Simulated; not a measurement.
# Which axis? Three views of CaCd₂P₂

CaCd₂P₂ in the trigonal space group P3̄m1; a = 4.201 Å and c = 6.830 Å. The picture shows the structure after relaxing cell and atoms with LDA.

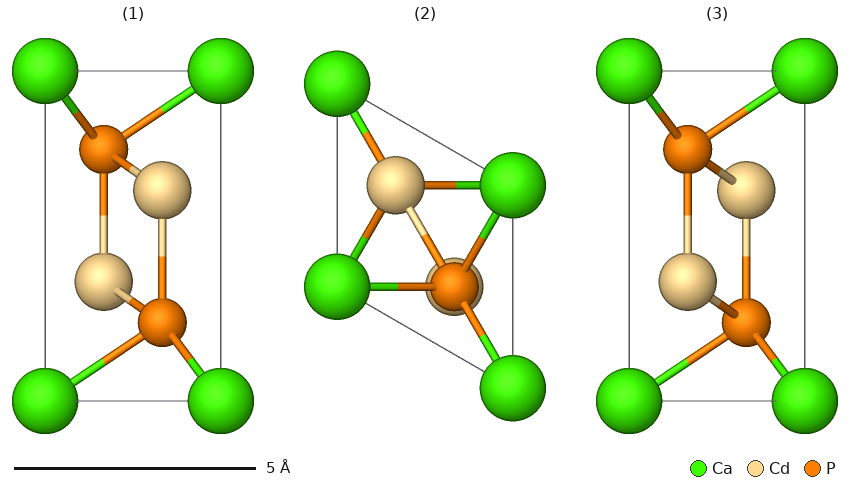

## Read from the plot

1. Which panel looks down c?

## Answers

1. Panel (2). Down c the outline of a hexagonal cell is a rhombus with angles of 60° and 120°, 4.20 Å on a side. The other two show rectangles of 3.64 by 6.83 Å, since a and b make an angle of 120° and so one of them is seen foreshortened.

Atoms that lie behind one another merge in such a view: the 12 balls drawn show at 8 places down a, 8 places down b and 6 places down c.

The structure is taken as given: this run doesn't tell whether it is the form that the compound takes at room conditions.

Run time: 29 s on 1 thread of Arm Neoverse V1, shared host (cell relaxation, LDA, CaCd2P2, 5 atoms, k-mesh 7×7×4, cutoff 420 eV).
